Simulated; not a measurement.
# N on a Al(110) slab cut from the Fm-3m phase: a line through a two-coordinate scan, part 2 of 4

One line of a two-coordinate grid on N on a Al(110) slab cut from the Fm-3m phase (4 atoms of substrate and one adsorbate in a 1 × 1 cell): height of N5 above the plane of Al4 is varied, at position of N5 along the diagonal of the surface cell, from above Al4 = 1.86 Å.

DFT PBE, scalar-relativistic, plane waves, PAW. Earlier steps stand in the parts before.

**4. Grid point (1.86 Å, 0.56 Å)**

Input file input.yaml:

```yaml
crystal:
  lattice:
    - [2.8567582918, 0.0, 0.0]
    - [0.0, 4.0400663207, 0.0]
    - [0.0, 0.0, 21.2432786975]
  atoms:
    - { symbol: Al, position: [0.5, 0.5, 0.1882948511] }
    - { symbol: Al, position: [0.0, 0.0, 0.2555339608] }
    - { symbol: Al, position: [0.5, 0.5, 0.3248649542] }
    - { symbol: Al, position: [0.0, 0.0, 0.3880417338] }
    - { symbol: "N", position: [0.375, 0.375, 0.414403013], spin: 3.0 }
basis:
  ecutwfc: 420
kpoints:
  mp_grid: { grid: [9, 7, 1] }
hamiltonian:
  xc: pbe
  pseudopotentials: { kind: paw, paw: { folder: soft_1 } }
scf:
  occupations: { method: gaussian, width: 0.1 }
output:
  forces: true
  eigenvalues: true
  populations: true
magnetization:
  spin_polarized: true
efield:
  axis: 3
  dipole_correction: true
  ramp_width: 0.04
```

Started as:

```console
dft run input.yaml --threads 1 --pin off --max-ram 3072MiB --backend cpu --events-out ev --progress --plain --runs-dir out
```

The log of the run:

```text
Warning: RAYON_NUM_THREADS=1 ignored (pool sized by the plan → 1); use --threads N
Engine: dft, aarch64-unknown-linux-gnu
Pseudopotentials: kind: paw
Pseudopotential: Al, paw, valence charge 3, recommended cutoff 420 eV (normal), <dir>
Pseudopotential: N, paw, valence charge 5, recommended cutoff 420 eV (normal), <dir>
Functional definition: PBE
  parameter kappa = 0.804
  parameter beta = 0.06672455060314922
  exchange = pbe_x(kappa = kappa, mu = beta*pi^2/3)
  correlation = pbe_c(beta = beta)
Crystal: 5 atoms, lattice volume = 245.179 Å³
Basis set: ecut = 420 eV, 4811 PW (Γ), exchange–correlation on 40×60×288 points (8 copies of the dense FFT grid, shifted against one another)
Bands: 15, of which v1, the nominal top of the filled ones, is band 9 counted from 1 (8 counted from 0)
Symmetry: 1 space group operations
k-points: 32 of 63 (time reversal used)
Non-local potential: Al, projectors of the file, l = 0: 2, l = 1: 2, l = 2: 1
Non-local potential: N, projectors of the file, l = 0: 2, l = 1: 2, l = 2: 1
PAW form: soft (Blöchl's): semilocal exchange-correlation on the pseudo side does not see the compensation charge
PAW one-centre angular grid: Al, 110 points (default); XC on 64 Gauss nodes
PAW one-centre angular grid: N, 110 points (default); XC on 64 Gauss nodes
Initial density: superposition of atomic densities (neutral atoms: chi_scale 0, normalization atom)
Starting moments: Σ|m| = 3 μB on 1 of 5 sites
Initial wavefunctions: pseudopotential atomic-orbital guess
Functional: x = pbe(κ = 0.804, μ = 0.2195149727645171), c = pbe(β = 0.06672455060314922)
SCF iter   1: F=—  HF=-2532.292872 eV  |F-HF|=—  |Δ(HF+E_count)|=         —  Δρ=5.79e-2 (↑1.69e-2 ↓5.79e-2)  dr2=1.93e1  dr2_m=2.75e0  M=0.524 μB ∫|m|=0.980 μB  β_m=0.30  ethr=3.10e-3  p=0.000 e·Å  D=2.15e-7 V/Å  ΔV_dip=-0.00 eV  dr2_dipole=4.00e0  V_vac-E_F(+/−)=6.81/6.81 eV  ⟨swp⟩=9.0  Hψ=7948  notcnv=0
efield: sawtooth ramp at fractional position 0.7813 (placed from the atoms, in the widest stretch of the axis that holds none; the zero of the levels goes with the place), width 0.0400; the density the first Hamiltonian is built on has a dipole p = 0.000 e·Å; the dipole correction subtracts the counter field D = 2.15e-7 V/Å, which shifts the + side's vacuum level by -0.00 eV against the − side's; the planar-averaged density in the ramp window peaks in size at 1.0e-6 e/Å³
preconditioner: auto → LDOS  [metal: Δε(μ)=0.013 eV  Ē_g=7.767 eV  σ=0.100 eV  W_gap=0.07  n_scr=20 (ndim 8)  ℏωp=9.3 eV  f_vac=0.556  D(μ)=1.86/eV (n_scr^D=6)]
spin=Collinear: LDOS preconditioning applied to the charge; magnetization (m = ρ↑ − ρ↓) channel mixes plain (no charge-response kernel on spin).
SCF iter   2: F=—  HF=-2531.946615 eV  |F-HF|=—  |Δ(HF+E_count)|=   3.46e-1  Δρ=3.98e-2 (↑1.27e-2 ↓3.98e-2)  dr2=9.41e0  dr2_m=1.38e0  M=0.443 μB ∫|m|=0.839 μB  β_m=0.30  ethr=3.10e-3  p=-0.023 e·Å  D=-1.69e-2 V/Å  ΔV_dip=0.36 eV  dr2_dipole=2.19e0  V_vac-E_F(+/−)=6.04/5.68 eV  ⟨swp⟩=2.2  Hψ=2245  notcnv=0  defer=103  κ⁻¹=1.0e0(r=1)
SCF iter   3: F=—  HF=-2531.657594 eV  |F-HF|=—  |Δ(HF+E_count)|=   2.89e-1  Δρ=2.27e-2 (↑2.27e-2 ↓9.55e-3)  dr2=2.47e0  dr2_m=4.59e-1  M=0.678 μB ∫|m|=0.977 μB  β_m=0.30  ethr=3.10e-3  p=-0.102 e·Å  D=-7.53e-2 V/Å  ΔV_dip=1.60 eV  dr2_dipole=5.78e-1  V_vac-E_F(+/−)=4.77/3.17 eV  ⟨swp⟩=4.2  Hψ=2841  notcnv=0  defer=99  κ⁻¹=6.4e-3(r=2)
SCF iter   4: F=—  HF=-2531.629180 eV  |F-HF|=—  |Δ(HF+E_count)|=   2.84e-2  Δρ=1.59e-2 (↑1.15e-2 ↓1.59e-2)  dr2=4.29e-1  dr2_m=4.05e-1  M=0.434 μB ∫|m|=0.752 μB  β_m=0.30  ethr=3.10e-3  p=-0.070 e·Å  D=-5.16e-2 V/Å  ΔV_dip=1.10 eV  dr2_dipole=1.08e-1  V_vac-E_F(+/−)=5.34/4.24 eV  ⟨swp⟩=2.6  Hψ=2289  notcnv=0  defer=91  κ⁻¹=4.4e-4(r=3)
SCF iter   5: F=—  HF=-2531.726430 eV  |F-HF|=—  |Δ(HF+E_count)|=   9.73e-2  Δρ=1.12e-2 (↑9.33e-3 ↓1.12e-2)  dr2=4.21e-2  dr2_m=2.37e-1  M=0.385 μB ∫|m|=0.681 μB  β_m=0.30  ethr=2.52e-3  p=-0.088 e·Å  D=-6.49e-2 V/Å  ΔV_dip=1.38 eV  dr2_dipole=9.44e-3  V_vac-E_F(+/−)=5.41/4.03 eV  ⟨swp⟩=1.8  Hψ=1061  notcnv=0  defer=97  κ⁻¹=4.7e-5(r=4)
SCF iter   6: F=—  HF=-2531.795735 eV  |F-HF|=—  |Δ(HF+E_count)|=   6.93e-2  Δρ=8.56e-3 (↑8.11e-3 ↓8.56e-3)  dr2=5.89e-3  dr2_m=1.56e-1  M=0.334 μB ∫|m|=0.606 μB  β_m=0.30  ethr=2.48e-4  p=-0.092 e·Å  D=-6.80e-2 V/Å  ΔV_dip=1.44 eV  dr2_dipole=1.07e-3  V_vac-E_F(+/−)=5.38/3.94 eV  ⟨swp⟩=1.8  Hψ=1354  notcnv=0  defer=98  κ⁻¹=9.3e-6(r=5)
SCF iter   7: F=—  HF=-2531.842988 eV  |F-HF|=—  |Δ(HF+E_count)|=   4.73e-2  Δρ=7.24e-3 (↑6.43e-3 ↓7.24e-3)  dr2=7.16e-3  dr2_m=1.05e-1  M=0.290 μB ∫|m|=0.539 μB  β_m=0.30  ethr=3.47e-5  p=-0.095 e·Å  D=-7.02e-2 V/Å  ΔV_dip=1.49 eV  dr2_dipole=1.73e-3  V_vac-E_F(+/−)=5.43/3.94 eV  ⟨swp⟩=2.3  Hψ=1550  notcnv=0  defer=98  κ⁻¹=3.0e-6(r=6)
SCF iter   8: F=—  HF=-2531.873141 eV  |F-HF|=—  |Δ(HF+E_count)|=   3.02e-2  Δρ=5.72e-3 (↑5.48e-3 ↓5.72e-3)  dr2=6.00e-4  dr2_m=7.04e-2  M=0.255 μB ∫|m|=0.484 μB  β_m=0.30  ethr=3.47e-5  p=-0.098 e·Å  D=-7.21e-2 V/Å  ΔV_dip=1.53 eV  dr2_dipole=1.24e-4  V_vac-E_F(+/−)=5.43/3.90 eV  ⟨swp⟩=2.4  Hψ=1461  notcnv=0  defer=98  κ⁻¹=1.0e-6(r=7)
SCF iter   9: F=—  HF=-2531.893537 eV  |F-HF|=—  |Δ(HF+E_count)|=   2.04e-2  Δρ=4.66e-3 (↑4.58e-3 ↓4.66e-3)  dr2=1.52e-4  dr2_m=4.79e-2  M=0.229 μB ∫|m|=0.437 μB  β_m=0.57  ethr=3.53e-6  p=-0.099 e·Å  D=-7.29e-2 V/Å  ΔV_dip=1.55 eV  dr2_dipole=3.85e-5  V_vac-E_F(+/−)=5.44/3.89 eV  ⟨swp⟩=3.2  Hψ=1856  notcnv=0  defer=98
Mixer restart at iter 9: flushing history
spin-set hold released at iteration 9 (site moments contracting): the magnetisation degrees of freedom join the quasi-Newton model from the next iteration; the mixer history was flushed
SCF iter  10: F=—  HF=-2531.915802 eV  |F-HF|=—  |Δ(HF+E_count)|=   2.23e-2  Δρ=3.13e-3 (↑2.92e-3 ↓3.13e-3)  dr2=8.59e-4  dr2_m=2.06e-2  M=0.191 μB ∫|m|=0.365 μB  β_m=0.62  ethr=8.93e-7  p=-0.099 e·Å  D=-7.30e-2 V/Å  ΔV_dip=1.55 eV  dr2_dipole=2.26e-4  V_vac-E_F(+/−)=5.44/3.89 eV  ⟨swp⟩=3.0  Hψ=2003  notcnv=0  defer=97
density mixer auto → msr1: a metal under ldos (density of states about μ 0.94 of a free-electron gas's, 20 screened modes)
SCF iter  11: F=—  HF=-2531.936715 eV  |F-HF|=—  |Δ(HF+E_count)|=   2.09e-2  Δρ=3.58e-4 (↑3.58e-4 ↓3.02e-4)  dr2=5.11e-5  dr2_m=2.32e-4  M=0.119 μB ∫|m|=0.209 μB  β_m=0.81  ethr=8.93e-7  p=-0.100 e·Å  D=-7.40e-2 V/Å  ΔV_dip=1.57 eV  dr2_dipole=3.94e-6  V_vac-E_F(+/−)=5.45/3.88 eV  ⟨swp⟩=4.9  Hψ=2826  notcnv=0  defer=95
SCF iter  12: F=—  HF=-2531.938733 eV  |F-HF|=—  |Δ(HF+E_count)|=   2.02e-3  Δρ=1.65e-4 (↑1.26e-4 ↓1.65e-4)  dr2=4.42e-5  dr2_m=4.33e-5  M=0.112 μB ∫|m|=0.176 μB  β_m=0.90  ethr=3.01e-7  p=-0.100 e·Å  D=-7.40e-2 V/Å  ΔV_dip=1.57 eV  dr2_dipole=3.76e-6  V_vac-E_F(+/−)=5.45/3.87 eV  ⟨swp⟩=3.6  Hψ=2413  notcnv=0  defer=89
SCF iter  13: F=—  HF=-2531.938845 eV  |F-HF|=—  |Δ(HF+E_count)|=   1.13e-4  Δρ=7.57e-5 (↑7.57e-5 ↓6.10e-5)  dr2=9.90e-6  dr2_m=9.72e-6  M=0.111 μB ∫|m|=0.166 μB  β_m=0.95  ethr=2.60e-7  p=-0.101 e·Å  D=-7.43e-2 V/Å  ΔV_dip=1.58 eV  dr2_dipole=1.74e-7  V_vac-E_F(+/−)=5.45/3.87 eV  ⟨swp⟩=2.0  Hψ=1435  notcnv=0  defer=89
SCF iter  14: F=—  HF=-2531.938861 eV  |F-HF|=—  |Δ(HF+E_count)|=   1.50e-5  Δρ=3.30e-5 (↑3.05e-5 ↓3.30e-5)  dr2=2.43e-6  dr2_m=2.08e-6  M=0.110 μB ∫|m|=0.163 μB  β_m=0.98  ethr=5.82e-8  p=-0.101 e·Å  D=-7.42e-2 V/Å  ΔV_dip=1.58 eV  dr2_dipole=5.33e-8  V_vac-E_F(+/−)=5.45/3.87 eV  ⟨swp⟩=2.0  Hψ=1443  notcnv=0  defer=89
SCF iter  15: F=—  HF=-2531.938864 eV  |F-HF|=—  |Δ(HF+E_count)|=   3.77e-6  Δρ=7.05e-6 (↑5.95e-6 ↓7.05e-6)  dr2=1.52e-7  dr2_m=8.40e-8  M=0.110 μB ∫|m|=0.160 μB  β_m=0.99  ethr=1.43e-8  p=-0.101 e·Å  D=-7.43e-2 V/Å  ΔV_dip=1.58 eV  dr2_dipole=5.60e-9  V_vac-E_F(+/−)=5.45/3.87 eV  ⟨swp⟩=3.1  Hψ=1767  notcnv=0  defer=89
SCF iter  16: F=—  HF=-2531.938864 eV  |F-HF|=—  |Δ(HF+E_count)|=   1.82e-7  Δρ=2.01e-6 (↑1.95e-6 ↓2.01e-6)  dr2=2.40e-8  dr2_m=6.14e-9  M=0.110 μB ∫|m|=0.160 μB  β_m=0.94  ethr=5.88e-10  p=-0.101 e·Å  D=-7.43e-2 V/Å  ΔV_dip=1.58 eV  dr2_dipole=2.03e-10  V_vac-E_F(+/−)=5.45/3.87 eV  ⟨swp⟩=15.3  Hψ=6712  notcnv=0
SCF iter  17: F=—  HF=-2531.938865 eV  |F-HF|=—  |Δ(HF+E_count)|=   3.95e-8  Δρ=7.23e-7 (↑7.23e-7 ↓7.04e-7)  dr2=1.81e-9  dr2_m=9.51e-10  M=0.110 μB ∫|m|=0.160 μB  β_m=0.95  ethr=1.41e-10  p=-0.101 e·Å  D=-7.43e-2 V/Å  ΔV_dip=1.58 eV  dr2_dipole=1.30e-10  V_vac-E_F(+/−)=5.45/3.87 eV  ⟨swp⟩=5.8  Hψ=3514  notcnv=0
SCF iter  18: F=—  HF=-2531.938865 eV  |F-HF|=—  |Δ(HF+E_count)|=   5.97e-9  Δρ=2.72e-7 (↑2.72e-7 ↓1.81e-7)  dr2=2.81e-10  dr2_m=6.93e-11  M=0.110 μB ∫|m|=0.160 μB  β_m=0.88  ethr=1.06e-11  p=-0.101 e·Å  D=-7.43e-2 V/Å  ΔV_dip=1.58 eV  dr2_dipole=4.88e-12  V_vac-E_F(+/−)=5.45/3.87 eV  ⟨swp⟩=4.0  Hψ=2754  notcnv=0
SCF iter  19: F=-2531.938865 eV  HF=-2531.938865 eV  |F-HF|=4.23e-11  |Δ(HF+E_count)|=   1.08e-9  Δρ=6.29e-8 (↑5.35e-8 ↓6.29e-8)  dr2=3.55e-12  dr2_m=6.84e-12  M=0.110 μB ∫|m|=0.160 μB  ethr=1.65e-12  p=-0.101 e·Å  D=-7.43e-2 V/Å  ΔV_dip=1.58 eV  dr2_dipole=3.03e-13  V_vac-E_F(+/−)=5.45/3.87 eV  ⟨swp⟩=2.5  Hψ=2096  notcnv=0
SCF 1 converged in 19 iterations: F = -2531.938865 eV  dr2 = 3.55e-12
SCF converged after 19 iterations
Magnetization: 0.1096 μB (8.5548 up, 8.4452 down)
Absolute magnetization: 0.1600 μB (∫|ρ↑−ρ↓|, with the PAW one-centre terms)
Spin contamination: 0.0171 ħ² per cell (⟨S²⟩ above its minimum at these occupations)
Per-site moments (μB) at R_I (Å): [(-0.003284431471407767, 1.1784127953675), (-0.0015674824774574913, 1.161146064962427), (-0.0004994010616114984, 0.8250480295975056), (-0.0005437137570536104, 0.7995001890877711), (0.1043631385609237, 0.7995001890877711)]
Free energy (F): -2531.938865 eV
Harris-Foulkes:  -2531.938865 eV  (|F-HF|=4.23e-11)
Internal energy: -2531.930406 eV  (E = F + TS)
E sigma→0 (E₀):  -2531.934635 eV
Entropy (-TS):   -0.008459 eV (-1.692 meV/atom)
Fermi energy:    -0.887942 eV
Dipole field:    D = -0.074262 V/Å  (p = -0.100621 e·Å, saw-weighted, corrected)
Work function:   Φ+ = 5.4487 eV   Φ− = 3.8711 eV
Levels:          The Fermi level and band energies are counted from a zero that moves with the ramp; work functions are not
--- Per-component energies (eV) ---
  E_band       = -98.055884
  E_kinetic    = 208.195415
  E_local      = -4128.253276  (includes V_loc(G=0)·N_el)
  E_nonlocal   = 75.760111
  E_hartree    = 1982.205937
  E_xc         = -205.889889
  E_vxc        = -186.133578  (∫ρ·V_xc dr)
  E_paw        = -2004.227309  (= ΣΔE_a)
  E_vpaw       = -32.706092  (= ΣTr[D̂ρ^β])
  E_aug_tail   = 0.000775  (compensation charges beyond the density's cutoff)
  E_efield     = 0.003736  (sawtooth field / dipole correction)
  E_vefield    = 0.668932  (∫n·V_field dr)
  E_ewald      = 1540.274094
  E_smearing   = -0.008459  (= −TS)
  E_closure    = -0.000000  (closes the sum)
  Σ components = -2531.938865   (vs F -2531.938865, Δ=0.00e0)
--- Forces (eV/Å), atoms counted from 1 ---
  atom   1  Al     0.04924328    -0.09018857     0.32923447
  atom   2  Al    -0.11304157    -0.11167796    -0.07993969
  atom   3  Al    -0.16726331    -0.03721122     0.79856141
  atom   4  Al    -0.22896108     1.41974116     1.29582584
  atom   5  N      0.46002320    -1.18066256    -2.34368059
  max |Σ_I F_I| component: 1.44e-6 eV/Å
--- Band table (eV; the first three rows and the last of 64) ---
  k-point 0 ↑: bands = ["-15.3512", "-10.7047", "-7.7663", "-4.5860", "-4.2502", "-3.8484", "-2.1604", "-1.2779", "-1.0088", "-0.8351", "0.9065", "2.0645", "2.4681", "3.2793", "3.9081"]
  k-point 1 ↑: bands = ["-15.2986", "-10.5442", "-7.7050", "-5.6778", "-4.3418", "-3.6955", "-2.6020", "-1.1408", "-0.9786", "-0.1741", "1.0027", "2.2929", "3.0099", "3.6663", "3.9110"]
  k-point 2 ↑: bands = ["-15.1740", "-10.0779", "-7.7799", "-6.5649", "-5.5066", "-3.8312", "-2.6449", "-1.1939", "-0.9817", "0.3300", "1.7039", "2.8512", "3.6378", "4.0208", "4.6219"]
  k-point 31 ↓: bands = ["-13.9773", "-7.4082", "-6.1345", "-4.9130", "-4.1633", "-3.5196", "-2.6011", "-1.3692", "-0.9754", "0.0867", "0.4825", "1.6198", "2.0458", "2.8051", "3.5831"]
--- Löwdin populations: 5 sites ---
  site symbol       q [e]    m [muB]
     0     Al      2.9108    -0.0081
     1     Al      3.0285    -0.0029
     2     Al      2.7442    -0.0046
     3     Al      2.3546    -0.0125
     4      N      5.7152     0.1375
  spilling = 0.014511 (of n_electrons = 17.000000)
```

Wall time 40 s (1 thread of Arm Neoverse V2, shared host); peak memory 0.5 GiB.

This gives work function 5.45 eV (top face), 3.87 eV (bottom face); dipole along +c -0.101 e·Å per cell.

**5. Grid point (1.86 Å, 1.06 Å)**

input.yaml: that of step 4 with these lines changed.

```diff
@@ -10,3 +10,3 @@
     - { symbol: Al, position: [0.0, 0.0, 0.3880417338] }
-    - { symbol: "N", position: [0.375, 0.375, 0.414403013], spin: 3.0 }
+    - { symbol: "N", position: [0.375, 0.375, 0.4379398694], spin: 3.0 }
 basis:
@@ -24,2 +24,6 @@
   populations: true
+  write_density: true
+  write_potential: true
+  elf: true
+  volumetric_format: npy
 magnetization:
```

Started as:

```console
dft run input.yaml --threads 1 --pin off --max-ram 3072MiB --backend cpu --events-out ev --progress --plain --runs-dir out
```

The log of the run:

```text
[... 62 lines left out ...]
SCF 1 converged in 32 iterations: F = -2530.342300 eV  dr2 = 3.88e-10
WARN: the starting moments were not kept: the SCF closed with an absolute magnetisation of 1.6e-4 μB, where they sum to 3 μB in size (1 site). That is at most 0.1 of that sum. Measured as dr2_m measures the in/out step, that magnetisation stands 1.2e-8 eV from none, at or under the dr2_threshold of 1.0e-7 eV: it is no larger than a step whose dr2_m would equal this threshold. The system may hold no moment; this SCF shows only that its start led to no more than that. To try another start: raise the starting moments (crystal.atoms[].spin, magnetization.per_species, magnetization.initial_magnetization, or on a non-collinear deck that types none of these the spinor_matrix: blocks that start its atoms; where the total moment is fixed, keep their sum and leave initial_magnetization as it is; typed ones take the place of any that the run laid by itself, positive ones on a crystal's lanthanoids without a Hubbard term where scf.initial_density.shell_occupations: [] is typed) or, if the notice of its spin-set hold's release reads "site moments contracting" or "site moments show no strong build", lengthen the hold (scf.mixing.spin_hold: { on: { confirm: 4 } }). Each may lead to a state that holds a moment. A second SCF, from the converged charge density, with the starting moments and any scf.initial_density.shell_occupations laid on it anew, would have followed, and was not run: the deck does not ask for one (magnetization.retry_lost_moments is false, the default). To let it run, set magnetization.retry_lost_moments: true and run the deck again, where that key's refused combinations let it; where memory then withholds it, that run's warning says so.
SCF converged after 32 iterations
Magnetization: -0.0000 μB (8.5000 up, 8.5000 down)
Absolute magnetization: 0.0002 μB (∫|ρ↑−ρ↓|, with the PAW one-centre terms)
Spin contamination: 0.0000 ħ² per cell (⟨S²⟩ above its minimum at these occupations)
Per-site moments (μB) at R_I (Å): [(1.0532304173628491e-5, 1.1784127953675), (5.129195953469161e-6, 1.161146064962427), (3.4790284394952517e-6, 1.0231785979943044), (2.8010487386076847e-6, 0.8814914151934787), (-8.164723381131932e-5, 0.8814914151934787)]
Free energy (F): -2530.342300 eV
Harris-Foulkes:  -2530.342300 eV  (|F-HF|=3.25e-10)
Internal energy: -2530.328222 eV  (E = F + TS)
E sigma→0 (E₀):  -2530.335261 eV
Entropy (-TS):   -0.014078 eV (-2.816 meV/atom)
Fermi energy:    -1.359235 eV
Dipole field:    D = -0.120777 V/Å  (p = -0.163646 e·Å, saw-weighted, corrected)
Work function:   Φ+ = 6.6278 eV   Φ− = 4.0621 eV
Levels:          The Fermi level and band energies are counted from a zero that moves with the ramp; work functions are not
--- Per-component energies (eV) ---
  E_band       = -101.340572
  E_kinetic    = 201.037197
  E_local      = -3816.991860  (includes V_loc(G=0)·N_el)
  E_nonlocal   = 75.982411
  E_hartree    = 1826.195168
  E_xc         = -203.475658
  E_vxc        = -182.924921  (∫ρ·V_xc dr)
  E_paw        = -2003.299418  (= ΣΔE_a)
  E_vpaw       = -31.718214  (= ΣTr[D̂ρ^β])
  E_aug_tail   = 0.000708  (compensation charges beyond the density's cutoff)
  E_efield     = 0.009882  (sawtooth field / dipole correction)
  E_vefield    = 0.884177  (∫n·V_field dr)
  E_ewald      = 1390.213348
  E_smearing   = -0.014078  (= −TS)
  E_closure    = -0.000000  (closes the sum)
  Σ components = -2530.342300   (vs F -2530.342300, Δ=0.00e0)
--- Forces (eV/Å), atoms counted from 1 ---
  atom   1  Al     0.03406624    -0.00314730     0.21666198
  atom   2  Al    -0.05689635     0.05983536     0.03421661
  atom   3  Al    -0.22653774    -0.04454333     1.01312325
  atom   4  Al     0.29296000     1.35867997     2.25240068
  atom   5  N     -0.04359229    -1.37082407    -3.51640215
  max |Σ_I F_I| component: 6.28e-7 eV/Å
--- Band table (eV; the first three rows and the last of 64) ---
  k-point 0 ↑: bands = ["-14.6880", "-11.3364", "-8.6385", "-5.1836", "-3.9664", "-3.2907", "-2.4727", "-1.9196", "-1.3637", "-0.7296", "0.1038", "1.2094", "1.6186", "2.8689", "3.6675"]
  k-point 1 ↑: bands = ["-14.6410", "-11.1694", "-8.5109", "-5.4406", "-5.1076", "-3.7939", "-2.6114", "-1.4916", "-0.8680", "-0.6616", "0.3863", "1.5621", "2.3296", "2.8998", "3.3966"]
  k-point 2 ↑: bands = ["-14.5308", "-10.6706", "-8.2033", "-6.9895", "-5.6824", "-4.2757", "-3.3109", "-1.5882", "-0.7333", "-0.2713", "1.2547", "2.2298", "3.1232", "3.5195", "4.3170"]
  k-point 31 ↓: bands = ["-13.5783", "-7.8375", "-6.1977", "-5.4219", "-4.4145", "-3.3601", "-2.8166", "-1.9176", "-1.4520", "-0.4999", "0.0624", "0.8958", "1.3672", "2.2458", "3.0198"]
--- Löwdin populations: 5 sites ---
  site symbol       q [e]    m [muB]
     0     Al      2.9339     0.0000
     1     Al      2.9771     0.0000
     2     Al      2.8837     0.0000
     3     Al      2.4662     0.0000
     4      N      5.5010    -0.0001
  spilling = 0.014006 (of n_electrons = 17.000000)
```

Run time: 69 s. Hardware: 1 thread of Arm Neoverse V2, shared host; peak memory 0.51 GiB.

This gives work function 6.63 eV (top face), 4.06 eV (bottom face); dipole along +c -0.164 e·Å per cell.

Site by site:

| atom | Löwdin electrons |
| --- | --- |
| Al1 | 2.93 |
| Al2 | 2.98 |
| Al3 | 2.88 |
| Al4 | 2.47 |
| N5 | 5.50 |

The Löwdin counts miss 0.24 of the 17 electrons, which the atomic orbitals do not span, so they are no charges.

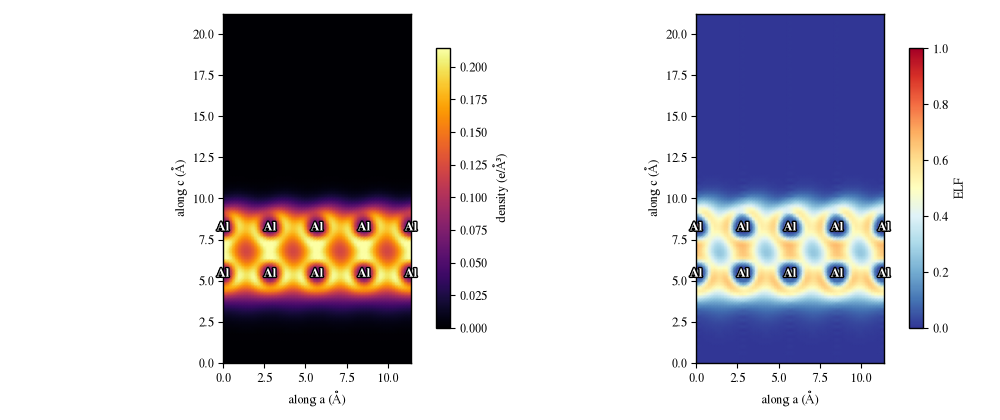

Density (left) and ELF (right) in a lattice plane of the grid's cell (edges 2.86 and 21.24 Å, at 0.000 of the third edge), which holds Al. Only atoms in the plane are labelled. Both are smooth fields of the valence electrons: close to the nuclei they are not physical.

Maxima of ELF outside the ion cores: 0.89 beside N, off the lines to its neighbours, 0.7 Å from N; 0.89 beside Al, off the lines to its neighbours, 1.1 Å from Al; 0.84 in the shell around N, 0.7 Å from N.

[end of part 2 of 4]
